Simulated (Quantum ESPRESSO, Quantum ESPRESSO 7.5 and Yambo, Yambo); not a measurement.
# A GW chain in Yambo: TlCl (Pm-3m)

Wanted: ground state, empty states, screening and self-energy for TlCl (Pm-3m).

Method: PBE and many-body steps on it, plane waves, in Quantum ESPRESSO 7.5 and Yambo 5.3.0.

The database entry behind the starting cell differs from later determinations by our own check (0.1 to 0.3 % short, probably kX units), so it need not match the best structure at ambient conditions.

### 1. The structure

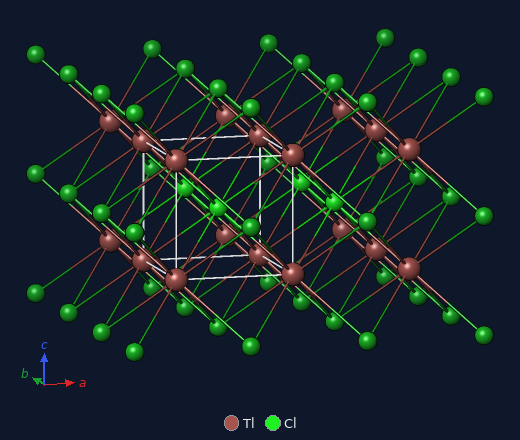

The cell as given, slightly off an axis (thallium brown, chlorine green). 2×2×1 cells are drawn. Some periodic images of atoms are drawn too.

The cell and positions come from the Crystallography Open Database and are kept as given unless a step says otherwise. Spin-orbit coupling is left out unless a step names it.

### 2. Ground state

This step: Quantum ESPRESSO 7.5; DFT, PBE, plane waves, norm-conserving pseudopotentials.

The ground-state density comes first.

pw.in

```
&control
  calculation = 'scf'
  prefix = 'x'
  outdir = 'o'
  pseudo_dir = 'pseudo'
/
&system
  ibrav = 0
  nat = 2
  ntyp = 2
  ecutwfc = 54.0
  nbnd = 15
  force_symmorphic = .true.
/
&electrons
  conv_thr = 1e-10
  electron_maxstep = 80
  mixing_beta = 0.5
/
ATOMIC_SPECIES
  Tl 204.38 Tl.upf
  Cl 35.45 Cl.upf
CELL_PARAMETERS angstrom
  3.8340000000 0.0000000000 0.0000000000
  0.0000000000 3.8340000000 0.0000000000
  0.0000000000 0.0000000000 3.8340000000
ATOMIC_POSITIONS crystal
  Tl 0.0000000000 0.0000000000 0.0000000000
  Cl 0.5000000000 0.5000000000 0.5000000000
K_POINTS automatic
  6 6 6 0 0 0
```

The run is started by

```console
$ OMP_NUM_THREADS=1 mpirun -n 4 pw.x -nk 4 -in pw.in > pw.out
```

The program printed:

```text
Program PWSCF v.7.5 starts

     This program is part of the open-source Quantum ESPRESSO suite
     for quantum simulation of materials; please cite
         "P. Giannozzi et al., J. Phys.:Condens. Matter 21 395502 (2009);
         "P. Giannozzi et al., J. Phys.:Condens. Matter 29 465901 (2017);
         "P. Giannozzi et al., J. Chem. Phys. 152 154105 (2020);
     in publications or presentations arising from this work. More details at
     Message from routine setup:
     using ibrav=0 with symmetry is DISCOURAGED, use correct ibrav instead

     G-vector sticks info

     bravais-lattice index     =            0
     lattice parameter (alat)  =       7.2452  a.u.
     unit-cell volume          =     380.3233 (a.u.)^3
     number of atoms/cell      =            2
     number of atomic types    =            2
     number of electrons       =        20.00
     number of Kohn-Sham states=           15
     kinetic-energy cutoff     =      54.0000  Ry
     charge density cutoff     =     216.0000  Ry
     scf convergence threshold =      1.0E-10
     mixing beta               =       0.5000
     number of iterations used =            8  plain     mixing
     Exchange-correlation= PBE
                           (   1   4   3   4   0   0   0)

     celldm(1)=   7.245210  celldm(2)=   0.000000  celldm(3)=   0.000000
     celldm(4)=   0.000000  celldm(5)=   0.000000  celldm(6)=   0.000000

     crystal axes: (cart. coord. in units of alat)
               a(1) = (   1.000000   0.000000   0.000000 )
               a(2) = (   0.000000   1.000000   0.000000 )
               a(3) = (   0.000000   0.000000   1.000000 )

     reciprocal axes: (cart. coord. in units 2 pi/alat)
               b(1) = (  1.000000  0.000000  0.000000 )
               b(2) = (  0.000000  1.000000  0.000000 )
               b(3) = (  0.000000  0.000000  1.000000 )
     Pseudo is Norm-conserving + core correction, Zval = 13.0
     Generated using ONCVPSP code by D. R. Hamann
     Using radial grid of 2032 points,  6 beta functions with:
     Pseudo is Norm-conserving + core correction, Zval =  7.0
     Generated using ONCVPSP code by D. R. Hamann
     Using radial grid of 1028 points,  6 beta functions with:
     Tl               13.00   204.38000     Tl( 1.00)
     Cl                7.00    35.45000     Cl( 1.00)

     48 Sym. Ops., with inversion, found

   Cartesian axes

     site n.     atom                  positions (alat units)
         1        Tl     tau(   1) = (   0.0000000   0.0000000   0.0000000  )
         2        Cl     tau(   2) = (   0.5000000   0.5000000   0.5000000  )

     number of k points=    20
                       cart. coord. in units 2pi/alat
        k(    1) = (   0.0000000   0.0000000   0.0000000), wk =   0.0092593
        k(    2) = (   0.0000000   0.0000000   0.1666667), wk =   0.0555556
        k(    3) = (   0.0000000   0.0000000   0.3333333), wk =   0.0555556
        k(    4) = (   0.0000000   0.0000000  -0.5000000), wk =   0.0277778
        k(    5) = (   0.0000000   0.1666667   0.1666667), wk =   0.1111111
        k(    6) = (   0.0000000   0.1666667   0.3333333), wk =   0.2222222
        k(    7) = (   0.0000000   0.1666667  -0.5000000), wk =   0.1111111
        k(    8) = (   0.0000000   0.3333333   0.3333333), wk =   0.1111111
        k(    9) = (   0.0000000   0.3333333  -0.5000000), wk =   0.1111111
        k(   10) = (   0.0000000  -0.5000000  -0.5000000), wk =   0.0277778
     [... 8 further rows ...]
        k(   19) = (   0.3333333  -0.5000000  -0.5000000), wk =   0.0555556
        k(   20) = (  -0.5000000  -0.5000000  -0.5000000), wk =   0.0092593

     Dense  grid:    20341 G-vectors     FFT dimensions: (  36,  36,  36)

     Initial potential from superposition of free atoms

     starting charge      19.9950, renormalised to      20.0000
     Starting wfcs are   13 randomized atomic wfcs +    2 random wfcs

     per-process dynamical memory:    19.0 Mb

     Self-consistent Calculation

     iteration #  1     ecut=    54.00 Ry     beta= 0.50

     Threshold (ethr) on eigenvalues was too large:
     Diagonalizing with lowered threshold

     total energy              =    -154.53122144 Ry
     estimated scf accuracy    <       0.08591225 Ry

     iteration #  2     ecut=    54.00 Ry     beta= 0.50

     total energy              =    -154.55370743 Ry
     estimated scf accuracy    <       0.00721214 Ry

     iteration #  3     ecut=    54.00 Ry     beta= 0.50

     total energy              =    -154.55469673 Ry
     estimated scf accuracy    <       0.00076385 Ry

     iteration #  4     ecut=    54.00 Ry     beta= 0.50

     total energy              =    -154.55476821 Ry
     estimated scf accuracy    <       0.00001640 Ry

     iteration #  5     ecut=    54.00 Ry     beta= 0.50

     total energy              =    -154.55476985 Ry
     estimated scf accuracy    <       0.00000481 Ry

     iteration #  6     ecut=    54.00 Ry     beta= 0.50

     total energy              =    -154.55477055 Ry
     estimated scf accuracy    <       0.00000293 Ry

     iteration #  7     ecut=    54.00 Ry     beta= 0.50

     total energy              =    -154.55477072 Ry
     estimated scf accuracy    <       0.00000024 Ry

     iteration #  8     ecut=    54.00 Ry     beta= 0.50

     total energy              =    -154.55477075 Ry
     estimated scf accuracy    <          5.0E-09 Ry

     iteration #  9     ecut=    54.00 Ry     beta= 0.50

     total energy              =    -154.55477075 Ry
     estimated scf accuracy    <          8.1E-10 Ry

     iteration # 10     ecut=    54.00 Ry     beta= 0.50

     End of self-consistent calculation

          k = 0.0000 0.0000 0.0000 (  2517 PWs)   bands (ev):

    -8.3735  -4.5262  -4.5262  -4.2807  -4.2807  -4.2807   0.8460   3.8822
     3.8822   3.8822  13.2077  13.2077  13.2232  13.2232  13.2232

          k = 0.0000 0.0000 0.1667 (  2557 PWs)   bands (ev):

    -8.3138  -4.5226  -4.4822  -4.3012  -4.3012  -4.2788   0.6068   3.9837
     3.9837   4.1079  11.0473  12.9043  12.9043  13.3775  14.8286

          k = 0.0000 0.0000 0.3333 (  2561 PWs)   bands (ev):

    -8.1883  -4.5153  -4.3981  -4.3416  -4.3416  -4.2751   0.1654   4.1986
     4.1986   4.7650   8.7424  12.2744  12.2744  13.8273  17.0630

          k = 0.0000 0.0000-0.5000 (  2560 PWs)   bands (ev):

     [... further k-points ...]

     highest occupied, lowest unoccupied level (ev):     5.4049    7.4877

!    total energy              =    -154.55477075 Ry
     estimated scf accuracy    <          3.1E-11 Ry

     The total energy is the sum of the following terms:
     one-electron contribution =     -29.43981304 Ry
     hartree contribution      =      27.73510135 Ry
     xc contribution           =     -47.33438713 Ry
     ewald contribution        =    -105.51567193 Ry

     convergence has been achieved in  10 iterations

     XML data file, charge density, pseudopotentials, collected wavefunctions

=------------------------------------------------------------------------------=
   JOB DONE.
=------------------------------------------------------------------------------=
```

Wall time 4 s (4 MPI ranks of Arm Neoverse V1, shared host); peak memory 0.22 GiB; 16 s of CPU time.

This step gave:

```yaml
total_energy: -2102.8248 eV
gap: 2.083 eV
k_of_the_valence_top: 0, 0, -0.5
k_of_the_conduction_bottom: 0, 0, -0.5
least_direct_gap: 2.083 eV
```

The gap is direct, at (0.000, 0.000, -0.500).

### 3. Bands along the symmetry lines

The cheap functional maps the bands first; the places of the edges decide which points the dearer methods must see.

pw.in

```
&control
  calculation = 'bands'
  prefix = 'x'
  outdir = 'o'
  pseudo_dir = 'pseudo'
/
&system
  ibrav = 0
  nat = 2
  ntyp = 2
  ecutwfc = 54.0
  nbnd = 16
  force_symmorphic = .true.
/
&electrons
  conv_thr = 1e-9
  electron_maxstep = 80
  diago_full_acc = .true.
  diago_thr_init = 5e-6
/
ATOMIC_SPECIES
  Tl 204.38 Tl.upf
  Cl 35.45 Cl.upf
CELL_PARAMETERS angstrom
  3.8340000000 0.0000000000 0.0000000000
  0.0000000000 3.8340000000 0.0000000000
  0.0000000000 0.0000000000 3.8340000000
ATOMIC_POSITIONS crystal
  Tl 0.0000000000 0.0000000000 0.0000000000
  Cl 0.5000000000 0.5000000000 0.5000000000
K_POINTS crystal
  50
  0.00000000 0.00000000 0.00000000 1
  0.00000000 0.06250000 0.00000000 1
  0.00000000 0.12500000 0.00000000 1
  0.00000000 0.18750000 0.00000000 1
  0.00000000 0.25000000 0.00000000 1
  0.00000000 0.31250000 0.00000000 1
  0.00000000 0.37500000 0.00000000 1
  0.00000000 0.43750000 0.00000000 1
  0.00000000 0.50000000 0.00000000 1
  0.06250000 0.50000000 0.00000000 1
  0.12500000 0.50000000 0.00000000 1
  0.18750000 0.50000000 0.00000000 1
  0.25000000 0.50000000 0.00000000 1
  0.31250000 0.50000000 0.00000000 1
  0.37500000 0.50000000 0.00000000 1
  0.43750000 0.50000000 0.00000000 1
  0.50000000 0.50000000 0.00000000 1
  0.43750000 0.43750000 0.00000000 1
  0.37500000 0.37500000 0.00000000 1
  0.31250000 0.31250000 0.00000000 1
  0.25000000 0.25000000 0.00000000 1
  0.18750000 0.18750000 0.00000000 1
  0.12500000 0.12500000 0.00000000 1
  0.06250000 0.06250000 0.00000000 1
  0.00000000 0.00000000 0.00000000 1
  0.06250000 0.06250000 0.06250000 1
  0.12500000 0.12500000 0.12500000 1
  0.18750000 0.18750000 0.18750000 1
  0.25000000 0.25000000 0.25000000 1
  0.31250000 0.31250000 0.31250000 1
  0.37500000 0.37500000 0.37500000 1
  0.43750000 0.43750000 0.43750000 1
  0.50000000 0.50000000 0.50000000 1
  0.43750000 0.50000000 0.43750000 1
  0.37500000 0.50000000 0.37500000 1
  0.31250000 0.50000000 0.31250000 1
  0.25000000 0.50000000 0.25000000 1
  0.18750000 0.50000000 0.18750000 1
  0.12500000 0.50000000 0.12500000 1
  0.06250000 0.50000000 0.06250000 1
  0.00000000 0.50000000 0.00000000 1
  0.50000000 0.50000000 0.50000000 1
  0.50000000 0.50000000 0.43750000 1
  0.50000000 0.50000000 0.37500000 1
  0.50000000 0.50000000 0.31250000 1
  0.50000000 0.50000000 0.25000000 1
  0.50000000 0.50000000 0.18750000 1
  0.50000000 0.50000000 0.12500000 1
  0.50000000 0.50000000 0.06250000 1
  0.50000000 0.50000000 0.00000000 1
```

The program printed:

```text
[banner, memory and clock lines left out]
Program PWSCF v.7.5 starts

     Atomic positions and unit cell read from directory:
     o/x.save/

     Message from routine setup:
     using ibrav=0 with symmetry is DISCOURAGED, use correct ibrav instead

     G-vector sticks info

     bravais-lattice index     =            0
     lattice parameter (alat)  =       7.2452  a.u.
     unit-cell volume          =     380.3233 (a.u.)^3
     number of atoms/cell      =            2
     number of atomic types    =            2
     number of electrons       =        20.00
     number of Kohn-Sham states=           16
     kinetic-energy cutoff     =      54.0000  Ry
     charge density cutoff     =     216.0000  Ry
     Exchange-correlation= PBE
                           (   1   4   3   4   0   0   0)

     celldm(1)=   7.245210  celldm(2)=   0.000000  celldm(3)=   0.000000
     celldm(4)=   0.000000  celldm(5)=   0.000000  celldm(6)=   0.000000

     crystal axes: (cart. coord. in units of alat)
               a(1) = (   1.000000   0.000000   0.000000 )
               a(2) = (   0.000000   1.000000   0.000000 )
               a(3) = (   0.000000   0.000000   1.000000 )

     reciprocal axes: (cart. coord. in units 2 pi/alat)
               b(1) = (  1.000000  0.000000  0.000000 )
               b(2) = (  0.000000  1.000000  0.000000 )
               b(3) = (  0.000000  0.000000  1.000000 )
     Pseudo is Norm-conserving + core correction, Zval = 13.0
     Generated using ONCVPSP code by D. R. Hamann
     Using radial grid of 2032 points,  6 beta functions with:
     Pseudo is Norm-conserving + core correction, Zval =  7.0
     Generated using ONCVPSP code by D. R. Hamann
     Using radial grid of 1028 points,  6 beta functions with:
     Tl               13.00   204.38000     Tl( 1.00)
     Cl                7.00    35.45000     Cl( 1.00)

     48 Sym. Ops., with inversion, found

   Cartesian axes

     site n.     atom                  positions (alat units)
         1        Tl     tau(   1) = (   0.0000000   0.0000000   0.0000000  )
         2        Cl     tau(   2) = (   0.5000000   0.5000000   0.5000000  )

     number of k points=    50
                       cart. coord. in units 2pi/alat
        k(    1) = (   0.0000000   0.0000000   0.0000000), wk =   0.0400000
        k(    2) = (   0.0000000   0.0625000   0.0000000), wk =   0.0400000
        k(    3) = (   0.0000000   0.1250000   0.0000000), wk =   0.0400000
[...]
[... 38 further rows ...]
        k(   49) = (   0.5000000   0.5000000   0.0625000), wk =   0.0400000
        k(   50) = (   0.5000000   0.5000000   0.0000000), wk =   0.0400000

     Dense  grid:    20341 G-vectors     FFT dimensions: (  36,  36,  36)

     The potential is recalculated from file :
     o/x.save/charge-density

     Starting wfcs are   13 randomized atomic wfcs +    3 random wfcs

     Band Structure Calculation

     End of band structure calculation

          k = 0.0000 0.0000 0.0000 (  2517 PWs)   bands (ev):

    -8.3735  -4.5261  -4.5261  -4.2807  -4.2807  -4.2807   0.8460   3.8822
     3.8822   3.8822  13.2077  13.2077  13.2232  13.2232  13.2232  17.9163

          k = 0.0000 0.0625 0.0000 (  2533 PWs)   bands (ev):

    -8.3645  -4.5256  -4.5194  -4.2838  -4.2838  -4.2804   0.8087   3.8974
[...]
k = 0.0000 0.1250 0.0000 (  2545 PWs)   bands (ev):

[...]
k = 0.5000 0.5000 0.0625 (  2536 PWs)   bands (ev):

[...]
k = 0.5000 0.5000 0.0000 (  2544 PWs)   bands (ev):

    -8.0156  -4.4298  -4.3393  -4.3393  -4.3049  -4.2151   2.0388   2.4202
     2.4202   4.3579  10.2965  10.2965  13.8107  13.8688  16.7179  16.9052

     XML data file, pseudopotentials, collected wavefunctions
```

The job ended after 3.3 s (4 MPI ranks; peak memory 0.2 GiB; 13 s of CPU time).

This step gave:

| Quantity | Value |
| --- | --- |
| gap | 2.083 eV |
| k of the valence top | 0, 0.5, 0 |
| k of the conduction bottom | 0, 0.5, 0 |
| least direct gap | 2.083 eV |

The gap is 2.083 eV, as in the run before at this level.

The electronic bands at the labelled points (eV, zero at the top of the highest filled band):

```
    point  band 7  band 8  band 9  band 10  band 11  band 12  band 13  band 14
        Γ   -4.56   -1.52   -1.52    -1.52     7.80     7.80     7.82     7.82
        X   -5.44   -1.09   -1.09     0.00     2.08     6.56     6.56     8.76
        M   -3.37   -2.98   -2.98    -1.05     4.89     4.89     8.41     8.46
        Γ   -4.56   -1.52   -1.52    -1.52     7.80     7.80     7.82     7.82
        R   -2.16   -2.01   -2.01    -2.01     2.54     2.54     2.54    12.84
        X   -5.44   -1.09   -1.09     0.00     2.08     6.56     6.56     8.76
jump to R   -2.16   -2.01   -2.01    -2.01     2.54     2.54     2.54    12.84
        M   -3.37   -2.98   -2.98    -1.05     4.89     4.89     8.41     8.46
```

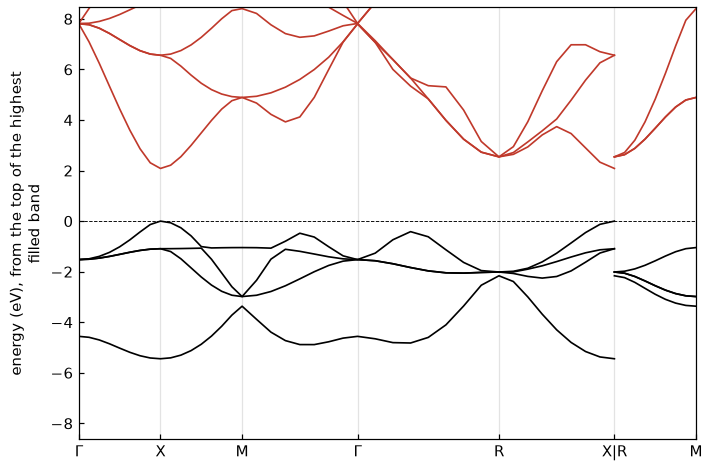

Electronic bands along the path; lines of filled and empty bands in two colours.

### 4. Empty states on the mesh, 4×4×4 mesh, 137 bands

The sums over transitions need many empty states on a uniform mesh; this step solves for them.

pw.in

```
&control
  calculation = 'nscf'
  prefix = 'x'
  outdir = 'o'
  pseudo_dir = 'pseudo'
/
&system
  ibrav = 0
  nat = 2
  ntyp = 2
  ecutwfc = 54.0
  nbnd = 137
  force_symmorphic = .true.
/
&electrons
  conv_thr = 1e-9
  electron_maxstep = 80
  diago_full_acc = .true.
  diago_thr_init = 5e-6
/
ATOMIC_SPECIES
  Tl 204.38 Tl.upf
  Cl 35.45 Cl.upf
CELL_PARAMETERS angstrom
  3.8340000000 0.0000000000 0.0000000000
  0.0000000000 3.8340000000 0.0000000000
  0.0000000000 0.0000000000 3.8340000000
ATOMIC_POSITIONS crystal
  Tl 0.0000000000 0.0000000000 0.0000000000
  Cl 0.5000000000 0.5000000000 0.5000000000
K_POINTS automatic
  4 4 4 0 0 0
```

The program printed:

```text
[banner, memory and clock lines left out]
Program PWSCF v.7.5 starts

     Atomic positions and unit cell read from directory:
     o/x.save/

     Message from routine setup:
     using ibrav=0 with symmetry is DISCOURAGED, use correct ibrav instead

     G-vector sticks info

     bravais-lattice index     =            0
     lattice parameter (alat)  =       7.2452  a.u.
     unit-cell volume          =     380.3233 (a.u.)^3
     number of atoms/cell      =            2
     number of atomic types    =            2
     number of electrons       =        20.00
     number of Kohn-Sham states=          137
     kinetic-energy cutoff     =      54.0000  Ry
     charge density cutoff     =     216.0000  Ry
     Exchange-correlation= PBE
                           (   1   4   3   4   0   0   0)

     celldm(1)=   7.245210  celldm(2)=   0.000000  celldm(3)=   0.000000
     celldm(4)=   0.000000  celldm(5)=   0.000000  celldm(6)=   0.000000

     crystal axes: (cart. coord. in units of alat)
               a(1) = (   1.000000   0.000000   0.000000 )
               a(2) = (   0.000000   1.000000   0.000000 )
               a(3) = (   0.000000   0.000000   1.000000 )

     reciprocal axes: (cart. coord. in units 2 pi/alat)
               b(1) = (  1.000000  0.000000  0.000000 )
               b(2) = (  0.000000  1.000000  0.000000 )
               b(3) = (  0.000000  0.000000  1.000000 )
     Pseudo is Norm-conserving + core correction, Zval = 13.0
     Generated using ONCVPSP code by D. R. Hamann
     Using radial grid of 2032 points,  6 beta functions with:
     Pseudo is Norm-conserving + core correction, Zval =  7.0
     Generated using ONCVPSP code by D. R. Hamann
     Using radial grid of 1028 points,  6 beta functions with:
     Tl               13.00   204.38000     Tl( 1.00)
     Cl                7.00    35.45000     Cl( 1.00)

     48 Sym. Ops., with inversion, found

   Cartesian axes

     site n.     atom                  positions (alat units)
         1        Tl     tau(   1) = (   0.0000000   0.0000000   0.0000000  )
         2        Cl     tau(   2) = (   0.5000000   0.5000000   0.5000000  )

     number of k points=    10
                       cart. coord. in units 2pi/alat
        k(    1) = (   0.0000000   0.0000000   0.0000000), wk =   0.0312500
        k(    2) = (   0.0000000   0.0000000   0.2500000), wk =   0.1875000
        k(    3) = (   0.0000000   0.0000000  -0.5000000), wk =   0.0937500
[...]
k(    9) = (   0.2500000  -0.5000000  -0.5000000), wk =   0.1875000
        k(   10) = (  -0.5000000  -0.5000000  -0.5000000), wk =   0.0312500

     Dense  grid:    20341 G-vectors     FFT dimensions: (  36,  36,  36)

     The potential is recalculated from file :
     o/x.save/charge-density

     Starting wfcs are   13 randomized atomic wfcs +  124 random wfcs

     Band Structure Calculation

     End of band structure calculation

          k = 0.0000 0.0000 0.0000 (  2517 PWs)   bands (ev):

    -8.3735  -4.5261  -4.5261  -4.2807  -4.2807  -4.2807   0.8460   3.8822
     3.8822   3.8822  13.2077  13.2077  13.2232  13.2232  13.2232  17.9163
    19.3214  19.3214  19.3214  22.1706  22.1706  22.1706  22.2476  22.2476
[...]
[... 6 further rows ...]
[...]
97.8158

          k = 0.0000 0.0000 0.2500 (  2545 PWs)   bands (ev):

[...]
[... 6 further rows ...]
[...]
99.1021

          k = 0.0000 0.0000-0.5000 (  2560 PWs)   bands (ev):

[...]
61.7433  62.6845  63.1011  63.9782  65.2273  67.2981  69.3061  69.7516
     [... 6 further rows ...]
    97.3722  97.3722  98.2942  98.5890  98.5890  98.6093  99.0797  99.6939
   100.5709

          k = 0.0000 0.2500 0.2500 (  2556 PWs)   bands (ev):

     [... further k-points ...]

     highest occupied, lowest unoccupied level (ev):     5.4049    7.4877

     XML data file, pseudopotentials, collected wavefunctions
```

Wall time 10 s (4 MPI ranks); peak memory 0.3 GiB; 40 s of CPU time.

This step gave:

* gap: 2.083 eV
* k of the valence top: 0, 0, -0.5
* k of the conduction bottom: 0, 0, -0.5
* least direct gap: 2.083 eV
* k points computed: 10
* lowest point of the top converged band, above the valence top: 87.0339 eV

On this mesh the gap is 2.083 eV.

[end of part 1 of 2]

[Paths, hosts, dates, memory and timing lines, banners, echoed tables and standing remarks are left out of the program output.]

[Logs are printed without paths, hosts, clocks, repeated set-up lines and the standing remarks that a program may print on its own settings, such as how far it seeks lower states.]

[Runs of the session that timed out or met a known fault of the program may be left out.]

[Hosts, paths, dates, database ids (printed as entryN), source tags and the programs' standing remarks are cut or masked in the printed files.]
